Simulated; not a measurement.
## Where V_O puts its levels in the gap of ZnO (P6_3mc)

Charge states of V_O in ZnO (P6_3mc), set against the band edges. Model: a cell of 72 host atoms with 1 O taken out.

Main program and level: unnamed code; place-levels on r2SCAN runs: charge-transition levels and formation energies with image-charge correction and potential alignment at the atomic sites; PAW set soft_1.

## 1. Starting point

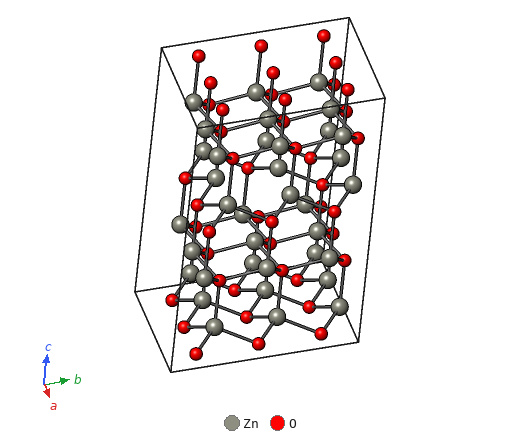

Start, viewed slightly off an axis; zinc grey, oxygen red. Some periodic images of atoms are drawn too.

The cell holds 71 atoms: 36 Zn and 35 O. Its edges and angles: a = 9.414 Å, b = 9.414 Å, c = 10.112 Å, α = 90.0°, β = 90.0°, γ = 120.0°. It derives from ZnO (space group P6_3mc). Nearest the centre at fractional (0.556, 0.444, 0.440): Zn30 at 1.91 Å, Zn61 at 1.91 Å, Zn37 at 1.91 Å, Zn33 at 1.92 Å, O28 at 3.11 Å, O59 at 3.11 Å, O35 at 3.11 Å, O63 at 3.11 Å.

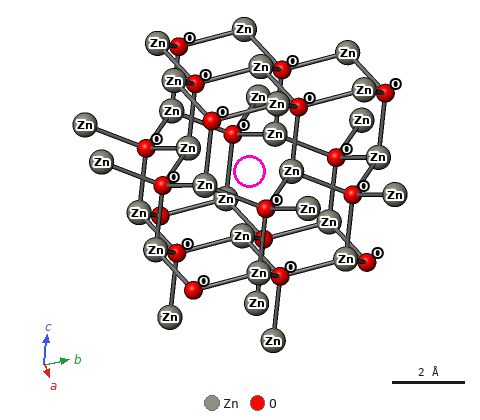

The atoms within 5 Å of the centre. A ring marks the centre wherever it is empty.

As a file:

```xyz
71
Lattice="9.4135 0.0000 0.0000 -4.7068 8.1524 0.0000 0.0000 0.0000 10.1117" Properties=species:S:1:pos:R:3 pbc="T T T"
Zn    1.5689    0.9058    2.5300
Zn    0.0000    1.8116    0.0021
O     1.5689    0.9058    4.4486
O     0.0000    1.8116    1.9207
Zn    1.5689    0.9058    7.5859
Zn    0.0000    1.8116    5.0580
O     1.5689    0.9058    9.5044
O     0.0000    1.8116    6.9765
Zn    0.0000    3.6233    2.5300
Zn   -1.5689    4.5291    0.0021
O     0.0000    3.6233    4.4486
O    -1.5689    4.5291    1.9207
Zn    0.0000    3.6233    7.5859
Zn   -1.5689    4.5291    5.0580
O     0.0000    3.6233    9.5044
O    -1.5689    4.5291    6.9765
Zn   -1.5689    6.3407    2.5300
Zn   -3.1378    7.2466    0.0021
O    -1.5689    6.3407    4.4486
O    -3.1378    7.2466    1.9207
Zn   -1.5689    6.3407    7.5859
Zn   -3.1378    7.2466    5.0580
O    -1.5689    6.3407    9.5044
O    -3.1378    7.2466    6.9765
Zn    4.7068    0.9058    2.5300
Zn    3.1378    1.8116    0.0021
O     4.7068    0.9058    4.4486
O     3.1378    1.8116    1.9207
Zn    4.7068    0.9058    7.5859
Zn    3.1378    1.8116    5.0580
O     4.7068    0.9058    9.5044
O     3.1378    1.8116    6.9765
Zn    3.1378    3.6233    2.5300
Zn    1.5689    4.5291    0.0021
O     1.5689    4.5291    1.9207
Zn    3.1378    3.6233    7.5859
Zn    1.5689    4.5291    5.0580
O     3.1378    3.6233    9.5044
O     1.5689    4.5291    6.9765
Zn    1.5689    6.3407    2.5300
Zn    0.0000    7.2466    0.0021
O     1.5689    6.3407    4.4486
O     0.0000    7.2466    1.9207
Zn    1.5689    6.3407    7.5859
Zn    0.0000    7.2466    5.0580
O     1.5689    6.3407    9.5044
O     0.0000    7.2466    6.9765
Zn    7.8446    0.9058    2.5300
Zn    6.2757    1.8116    0.0021
O     7.8446    0.9058    4.4486
O     6.2757    1.8116    1.9207
Zn    7.8446    0.9058    7.5859
Zn    6.2757    1.8116    5.0580
O     7.8446    0.9058    9.5044
O     6.2757    1.8116    6.9765
Zn    6.2757    3.6233    2.5300
Zn    4.7068    4.5291    0.0021
O     6.2757    3.6233    4.4486
O     4.7068    4.5291    1.9207
Zn    6.2757    3.6233    7.5859
Zn    4.7068    4.5291    5.0580
O     6.2757    3.6233    9.5044
O     4.7068    4.5291    6.9765
Zn    4.7068    6.3407    2.5300
Zn    3.1378    7.2466    0.0021
O     4.7068    6.3407    4.4486
O     3.1378    7.2466    1.9207
Zn    4.7068    6.3407    7.5859
Zn    3.1378    7.2466    5.0580
O     4.7068    6.3407    9.5044
O     3.1378    7.2466    6.9765
```

Screening for the image-charge correction: ε∞ = (5.30, 5.30, 5.34), ε0 = (10.07, 10.07, 10.93), from a response run on this crystal (DFPT, PBEsol) at that run's own cell.

The relaxed host is scaled by −3.0 % along all axes; the dielectric constants are those of the unstrained host.

The cell's shortest repeat is 9.4 Å.

## 2. The runs of each charge state

Levels follow from differences of total energies between charge states, each relaxed by itself.

Random displacements of about 0.05 Å break the site symmetry at the start, so that the relaxation can reach a distorted minimum if there is one. Forces are taken at one point at (¼, ¼, ¼). The cell holds 1 electron more than the neutral one, with a uniform background that keeps it neutral on the whole. The electron count is odd, so at least one spin is unpaired; this run locks the moment at 1 μB.

The sampling was tested on the host first: at the k-points planned (1x1x1 shifted 0.25 0.25 0.25) its energy lies -0.008 eV an atom from the dense-mesh value, under the bound of 0.02 eV set for this test; that bounds the host's error, not the defect's.

One state's input; the others differ in charge, spin, start and seed, and in occupations where the table says so.

File qm1_M1.relax/input.yaml:

```yaml
crystal:
  lattice:
    - [3.13784863, 0.0, 0.0]
    - [-1.56892431, 2.71745663, 0.0]
    - [0.0, 0.0, 5.05584225]
  atoms:
    - { symbol: Zn, position: [0.66666667, 0.33333333, 0.50041752] }
    - { symbol: Zn, position: [0.33333333, 0.66666667, 0.00041752] }
    - { symbol: O, position: [0.66666667, 0.33333333, 0.87989248] }
    - { symbol: O, position: [0.33333333, 0.66666667, 0.37989248] }
  supercell: [3, 3, 2]
  defects: [{ vacancy: 34 }]
total_charge: -1
basis:
  ecutwfc: 500
  xc_grid: 2
hamiltonian:
  xc: r2scan
  pseudopotentials: { kind: paw, paw: { folder: soft_1 } }
kpoints:
  mp_grid: { grid: [1, 1, 1], shift: [0.25, 0.25, 0.25] }
magnetization:
  spin_polarized: true
  initial_magnetization: 1
  spin_locking: { lock_magnetization: hard }
scf:
  occupations: { method: fixed }
  max_iter: 100
output:
  forces: true
  charged_corrections: { epsilon: [5.3, 5.3, 5.34], static_epsilon: [10.07, 10.07, 10.93] }
relax:
  f_tol: 0.02
  max_steps: 80
  random_displacement: { amplitude: 0.05, seed: 487 }
checkpoint:
  write: "../qm1_M1.relax.run"
  compress: false
  write_wavefunctions: true
  write_every: 100000
```

The run is started by

```bash
> dft run input.yaml --threads 4 --pin off --max-ram 15073MiB --backend cpu --events-out ev --progress --plain --runs-dir out
```

The relaxed structure is kept and the sampling changed to a 2×2×2 shifted mesh.

The run of this state that the levels use, under r2SCAN:

File qm1_M1.point/input.yaml:

```yaml
crystal:
  checkpoint: "../qm1_M1.relax.run"
  host: checkpoint
total_charge: -1
basis:
  ecutwfc: 500
  xc_grid: 2
hamiltonian:
  xc: r2scan
  pseudopotentials: { kind: paw, paw: { folder: soft_1 } }
kpoints:
  mp_grid: { grid: [2, 2, 2], shift: [0.5, 0.5, 0.5] }
magnetization:
  spin_polarized: true
  initial_magnetization: 1
  spin_locking: { lock_magnetization: hard }
scf:
  occupations: { method: fermi_dirac, width: 0.01 }
  max_iter: 100
output:
  forces: true
  eigenvalues: true
  charged_corrections:
    epsilon: [5.3, 5.3, 5.34]
    static_epsilon: [10.07, 10.07, 10.93]
    defect_position: [0.555556, 0.444444, 0.439946]
  eigenstates: { localisation: true }
  populations: true
  efg: {}
  band_densities: [{ bands: [v1, v1] }, { bands: [c1, c1] }]
  write_density: true
  write_potential: true
  volumetric_format: npy
  elf: true
checkpoint:
  read: "../qm1_M1.relax.run"
  write: "../qm1_M1.point.run"
  compress: false
  write_wavefunctions: false
  write_every: 100000
```

Relaxations under r2SCAN at one point at (¼, ¼, ¼); times on 4 threads of Arm Neoverse V2, shared host:

| charge | moment (μB) | occupations | outcome | steps | largest displacement against the far atoms (Å) | time |
| --- | --- | --- | --- | --- | --- | --- |
| −1 | 1 | fixed | converged | 8 | 0.36 | 7.9 min |
| 0 | 0 | fixed | converged | 6 | 0.35 | 2.7 min |
| +1 | 1 | fixed | converged | 6 | 0.26 | 6.2 min |
| +2 | 0 | fixed | converged | 7 | 0.22 | 3.4 min |

Single points under r2SCAN at a 2×2×2 shifted mesh; times on 4 threads of Arm Neoverse V2, shared host:

| charge | moment (μB) | occupations | outcome | time |
| --- | --- | --- | --- | --- |
| −1 | 1 | fermi-dirac | converged | 7.3 min |
| 0 | 0 | fermi-dirac | converged | 2.7 min |
| +1 | 1 | fermi-dirac | converged | 5.9 min |
| +2 | 0 | fermi-dirac | converged | 2.7 min |

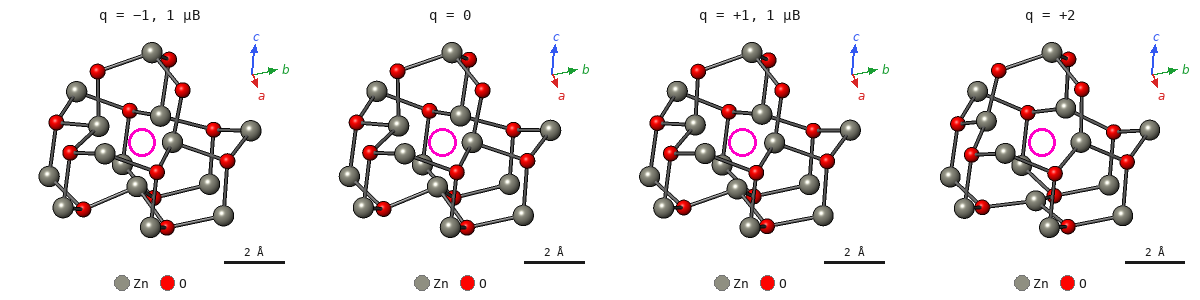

The structures near the centre after relaxation with r2SCAN, by charge. A ring marks the centre wherever it is empty.

Distances (Å) from the ideal centre to the nearest atoms after relaxation with r2SCAN:

| charge | moment (μB) | 1. | 2. | 3. | 4. | 5. | 6. |
| --- | --- | --- | --- | --- | --- | --- | --- |
| −1 | 1 | Zn 1.57 | Zn 1.59 | Zn 1.60 | Zn 1.61 | O 2.99 | O 2.99 |
| 0 | 0 | Zn 1.58 | Zn 1.61 | Zn 1.61 | Zn 1.62 | O 3.00 | O 3.00 |
| +1 | 1 | Zn 1.66 | Zn 1.75 | Zn 1.75 | Zn 1.76 | O 2.99 | O 2.99 |
| +2 | 0 | Zn 2.10 | Zn 2.11 | Zn 2.12 | Zn 2.13 | O 3.03 | O 3.03 |

## 3. Levels against the band edges, r2SCAN

A charged cell interacts with its images and the background, and its potential has another zero than the host's. place-levels removes the first by a point-charge model, screened by the static dielectric constant since the ions have relaxed around the charge, and the second by comparing potentials at atoms far from the defect.

The host is a run of the defect-free crystal in the same cutoffs, grids and k-points, so that basis and sampling errors cancel in part in the differences. The host is run in a cell of 8 atoms on a matching mesh. Its band edges are searched through the zone by a band path, so the gap is smaller than, or equal to, that on the mesh. Chemical potentials are energies per atom of O (O2 molecule), run with the same functional and cutoff.

File levels.point.yaml:

```yaml
host:
  run: host.point.run
states: [qm1_M1.point.run, q0.point.run, qp1_M1.point.run, qp2.point.run]
geometry_from:
  qm1_M1.point.run: qm1_M1.relax.run
  q0.point.run: q0.relax.run
  qp1_M1.point.run: qp1_M1.relax.run
  qp2.point.run: qp2.relax.run
  host.point.run: host.relax.run
chemical_potentials:
  O:
    energy: -565.989614
    dataset: <sha256 of the dataset>
epsilon: [5.3, 5.3, 5.34]
static_epsilon: [10.07, 10.07, 10.93]
vertical:
  - { from: qm1_M1.point.run, to: qm1_M1.point_neutral.run }
  - { from: qp1_M1.point.run, to: qp1_M1.point_neutral.run }
  - { from: qp2.point.run, to: qp2.point_neutral.run }
```

The run is started by

```bash
> dft place-levels levels.point.yaml -- --threads 4 --pin off --max-ram 15073MiB
```

Numbers of over 12 decimals in the logs are rounded to 6 here.

The log of the run:

```text
[... repeated set-up lines and file paths are left out, and long positions are rounded to six places ...]
(+2/+1) 0.343 eV beneath the valence edge (-0.334 eV without the band-filling correction), in the valence band
(+1/0) 0.313 eV beneath the valence edge (-0.323 eV without the band-filling correction), in the valence band
(0/-1) 1.401 eV above the valence edge (+2.588 eV without the band-filling correction), in the conduction band
formation energy of charge +2: +3.648 eV with the Fermi level at the valence edge
formation energy of charge +1: +3.305 eV with the Fermi level at the valence edge
formation energy of charge 0: +2.992 eV with the Fermi level at the valence edge
formation energy of charge -1: +4.393 eV with the Fermi level at the valence edge
vertical -1 to 0: no energy, since no alignment is typed
  the change from vertical[0].from (qm1_M1.point.run) to vertical[0].to (qm1_M1.point_neutral.run): by its potential at epsilon [5.3, 5.3, 5.34] it stands at 0.020 0.993 0.316, with an rms radius of about 5.7 Å (3.3 3.2 3.3 Å across the planes of the cell's [...]
vertical +1 to 0: no energy, since no alignment is typed
  the change from vertical[1].from (qp1_M1.point.run) to vertical[1].to (qp1_M1.point_neutral.run): by its potential at epsilon [5.3, 5.3, 5.34] it stands at 0.535 0.466 0.446, with an rms radius of about 2.2 Å (1.3 1.3 1.3 Å across the planes of the cell's [...]
vertical +2 to 0: no energy, since no alignment is typed
  the change from vertical[2].from (qp2.point.run) to vertical[2].to (qp2.point_neutral.run): by its potential at epsilon [5.3, 5.3, 5.34] it stands at 0.544 0.457 0.447, with an rms radius of about 2.5 Å (1.4 1.4 1.5 Å across the planes of the cell's [...]
  edges by r2scan, gap 1.363 eV; the host is sampled to repeats of 18.83 Å
  the defect's cells are sampled to repeats of 18.83 Å, like sampling
  charge +2: -139661.1346 eV with its correction of +0.559 eV, at epsilon [10.07, 10.07, 10.93], aligned at sites: -0.1523 eV, mean over 33 atomic sites at or beyond 4.71 Å from the defect at [0.5556, 0.4444, 0.4399], with +0.000000 for the charge's moments [...]
  charge +1: -139653.0871 eV with its correction of +0.073 eV, at epsilon [10.07, 10.07, 10.93], aligned at sites: -0.1424 eV, mean over 33 atomic sites at or beyond 4.71 Å from the defect at [0.5556, 0.4444, 0.4399], with +0.000000 for the charge's moments [...]
  charge 0: +0.000 eV for its dipole among its images, +0.014 omitted
  charge -1: -139634.0594 eV with its correction of +0.211 eV, at epsilon [10.07, 10.07, 10.93], aligned at sites: +0.0049 eV, mean over 33 atomic sites at or beyond 4.71 Å from the defect at [0.5556, 0.4444, 0.4399], with +0.005662 for the charge's moments [...]
  of states[3] (qp2.point.run): it parts from the run that its charge is read beside by 2 carriers, of which the mean alone is read, by its potential at epsilon [5.3, 5.3, 5.34], taken for that of held ions (one typed too small widens it): that is narrow, but [...]
  of states[2] (qp1_M1.point.run): a band-filling correction moves a carrier to the host's band edge, which changes its energy by -0.010 eV; [...]
  of states[1] (q0.point.run): its displacements don't fall off away from the defect: farther atoms stand 0.029 Å off the host's places. [...]
  of states[0] (qm1_M1.point.run): it parts from the run at its places by a charge that spreads by about 3.3 Å along one vector (1.4 Å or more is wide), by its potential at epsilon [5.3, 5.3, 5.34], taken for that of held ions (one typed too small widens it), [...]
  of vertical[0].from (qm1_M1.point.run): its displacements don't fall off away from the defect: farther atoms stand 0.031 Å off the host's places. [...]
  of vertical[0].to (qm1_M1.point_neutral.run): its displacements don't fall off away from the defect: farther atoms stand 0.031 Å off the host's places. [...]
  of vertical[1].from (qp1_M1.point.run): its displacements don't fall off away from the defect: farther atoms stand 0.03 Å off the host's places. [...]
  of vertical[1].to (qp1_M1.point_neutral.run): its displacements don't fall off away from the defect: farther atoms stand 0.03 Å off the host's places. [...]
  of vertical[2].from (qp2.point.run): it parts from the run that its charge is read beside by 2 carriers, of which the mean alone is read, by its potential at epsilon [5.3, 5.3, 5.34], taken for that of held ions (one typed too small widens it): that is [...]
```

Run time: 0.42 s. Hardware: 4 threads of Arm Neoverse V2, shared host.

Levels between the charges placed, in eV above the valence top:

|  | gap (eV) | (+2/+1) | (+1/0) | (0/−1) |
| --- | --- | --- | --- | --- |
| r2SCAN | 1.36 | -0.34 | -0.31 | 1.40 |

Corrections by state:

| charge | moment (μB) | image terms and alignment (eV) | band filling (eV) | ε used | over the lowest of its charge, as the program ranks them, band filling apart (eV) |
| --- | --- | --- | --- | --- | --- |
| +2 | 0.0 | 0.559 | - | principal values (10.07, 10.07, 10.93) | 0.000 |
| +1 | 1.0 | 0.073 | -0.010 | principal values (10.07, 10.07, 10.93) | 0.000 |
| 0 | 0.0 | 0.000 | - | - | 0.000 |
| −1 | 1.0 | 0.211 | -1.187 | principal values (10.07, 10.07, 10.93) | 0.000 |

The charged structures listed were also run neutral, and place-levels reads from each pair, by the potential or the spins, how wide the charge is by which they differ; that can be the carrier of either run.

| charge | rms radius (Å) | spread where it is widest against the cell (Å) | wide from (Å) | reading |
| --- | --- | --- | --- | --- |
| +2 | 2.5 | 1.40 | 1.41 | narrow |
| +1 | 2.2 | 1.26 | 1.41 | narrow |
| −1 | 5.7 | 3.30 | 1.41 | wide |

The neutral runs of these pairs need not share the spin of the lowest neutral state, and very wide values only mean spread over the cell.

From the program's caveats on the states, each cut to its opening words:

- charge +2: it parts from the run that its charge is read beside by 2 carriers, of which the mean alone is read, by its potential at epsilon [5.3, 5.3, 5.34], taken for [...]
- charge +2: its alignment with the host at atomic sites is doubtful: the mean over the far sites moves by -0.0881 eV from their farther parts to their nearer, more than [...]
- charge +1 (1 μB): a band-filling correction moves a carrier to the host's band edge, which changes its energy by -0.010 eV
- charge +1 (1 μB): its alignment with the host at atomic sites is doubtful: the mean over the far sites moves by -0.0643 eV from their farther parts to their nearer, more than [...]
- charge +1 (1 μB): its displacements don't fall off away from the defect: farther atoms stand 0.03 Å off the host's places
- charge +1 (1 μB), −1 (1 μB): flagged: stability check not made
- charge 0: its displacements don't fall off away from the defect: farther atoms stand 0.029 Å off the host's places
- charge −1 (1 μB): it parts from the run at its places by a charge that spreads by about 3.3 Å along one vector (1.4 Å or more is wide), by its potential at epsilon [5.3, 5.3, [...]
- charge −1 (1 μB): a band-filling correction moves a carrier to the host's band edge, which changes its energy by -1.187 eV
- charge −1 (1 μB): its alignment with the host at atomic sites is doubtful: the mean over the far sites moves by -0.0682 eV from their farther parts to their nearer, more than [...]
- charge −1 (1 μB): its displacements don't fall off away from the defect: farther atoms stand 0.031 Å off the host's places
- charge −1 (1 μB): its moments are held at its close (magnetization.spin_locking), by a field of 0.169 eV a Bohr magneton, and its energy and levels are of the state that this [...]

Formation energies (eV), elemental references (Δμ(O) = 0.00 eV):

| charge | Fermi level at the valence top | at the conduction bottom |
| --- | --- | --- |
| +2 | 3.65 | 6.37 |
| +1 | 3.30 | 4.67 |
| 0 | 2.99 | 2.99 |
| −1 | 4.39 | 3.03 |

Charge transition levels, in eV, zero at the valence-band top of the host:

|  | conduction bottom | valence top |
| --- | --- | --- |
| V_O | 1.36 | 0.00 |

|  | level | energy (eV) |
| --- | --- | --- |
| V_O | (+2/+1) | -0.34 |
| V_O | (+1/0) | -0.31 |
| V_O | (0/−1) | 1.40 |

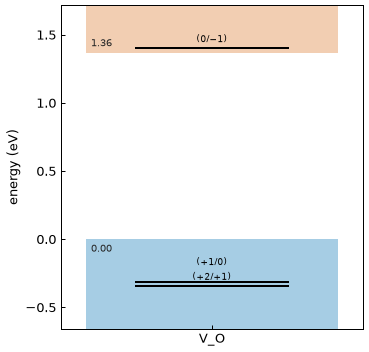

Charge transition levels. Shaded: valence and conduction bands.

## 4. Effect of the sampling

The relaxations' own energies give the levels at their sampling, for comparison.

File levels.relax_mesh.yaml:

```yaml
host:
  run: host.relax.run
states: [qm1_M1.relax.run, q0.relax.run, qp1_M1.relax.run, qp2.relax.run]
chemical_potentials:
  O:
    energy: -565.989614
    dataset: <sha256 of the dataset>
```

The run is started by

```bash
> dft place-levels levels.relax_mesh.yaml -- --threads 4 --pin off --max-ram 15073MiB
```

The log of the run:

```text
(+2/+1) 0.247 eV beneath the valence edge, in the valence band; not on the lower envelope
(+1/0) 0.281 eV beneath the valence edge, in the valence band; not on the lower envelope
[...]
(+2/0) 0.264 eV beneath the valence edge, in the valence band: charges between them are lowest nowhere
formation energy of charge +2: +3.663 eV with the Fermi level at the valence edge
formation energy of charge +1: +3.415 eV with the Fermi level at the valence edge
formation energy of charge 0: +3.134 eV with the Fermi level at the valence edge
formation energy of charge -1: +4.538 eV with the Fermi level at the valence edge
  edges by r2scan, gap 1.368 eV; the host is sampled to repeats of 13.82 Å
[... the lines on each state left out ...]
```

Wall time 0.13 s (4 threads).

Levels between neighbouring charges, in eV above the valence top:

|  | gap (eV) | (+2/+1) | (+1/0) | (0/−1) |
| --- | --- | --- | --- | --- |
| one point at (¼, ¼, ¼) | 1.37 | -0.25 | -0.28 | 1.40 |
| a 2×2×2 shifted mesh | 1.36 | -0.34 | -0.31 | 1.40 |

Going from one point at (¼, ¼, ¼) to a 2×2×2 shifted mesh moves formation energies against the elements by up to 0.15 eV; band-filling terms, which differ between samplings, are in these energies.

## 5. Summary of results

```json
{
  "gap of the host": "1.36 eV (r2SCAN)",
  "level (plus 2/plus 1)": "0.34 eV below the valence top (-0.33 eV above the valence top without the band-filling term)",
  "level (plus 1/0)": "0.31 eV below the valence top (-0.32 eV above the valence top without the band-filling term)",
  "level (0/minus 1)": "1.40 eV above the valence top, past the conduction bottom (2.59 eV above the valence top without the band-filling term)",
  "lowest of the charges placed, just above the valence top (0.02 eV)": "0",
  "lowest of the charges placed, just below the conduction bottom (0.02 eV)": "0",
  "lowest formation energy at mid-gap of the charges run, elemental references": "2.99 eV"
}
```

Of the charges placed (−1, 0, +1 and +2), 0 is the lowest from 0.02 eV above the valence top to 0.02 eV below the conduction bottom, a gap of 1.36 eV. States placed: +2 at 0 μB; +1 at 1 μB; 0 at 0 μB; −1 at 1 μB. Other spin states or structures, where not listed, weren't placed. The program finds carriers beyond a band edge of the host and adds a band-filling term at charge −1 (-1.19 eV); steps to such a charge show no bound level, and a defect level inside a band would be read the same way. Going from one point at (¼, ¼, ¼) to a 2×2×2 shifted mesh moves formation energies against the elements by up to 0.15 eV; band-filling terms, which differ between samplings, are in these energies. The program doubts the alignment of potentials for at least one state, a sign that the cell is small. Keep in mind: r2SCAN makes the gap too small and tends to spread out bound carriers; where a gas molecule sets a chemical potential or the host's formation energy, its binding is uncorrected; force components of up to 0.11 eV/Å remain in a run at the final settings.

[Logs are printed without paths, hosts, clocks, repeated set-up lines and the standing remarks that a program may print on its own settings, such as how far it seeks lower states.]

[Hosts, paths, dates, database ids (printed as entryN), source tags and the programs' standing remarks are cut or masked in the printed files.]

[Where a table of states has a column of steps, it counts the stored structures, which are thinned; the runs took as many ionic steps or more.]

[A defect's name tells the site on which it was built; relaxed atoms can leave that site.]

[For some hosts the program warned that the k-mesh of the response run may be too coarse for force constants and the static dielectric constant; such warnings are not shown here.]
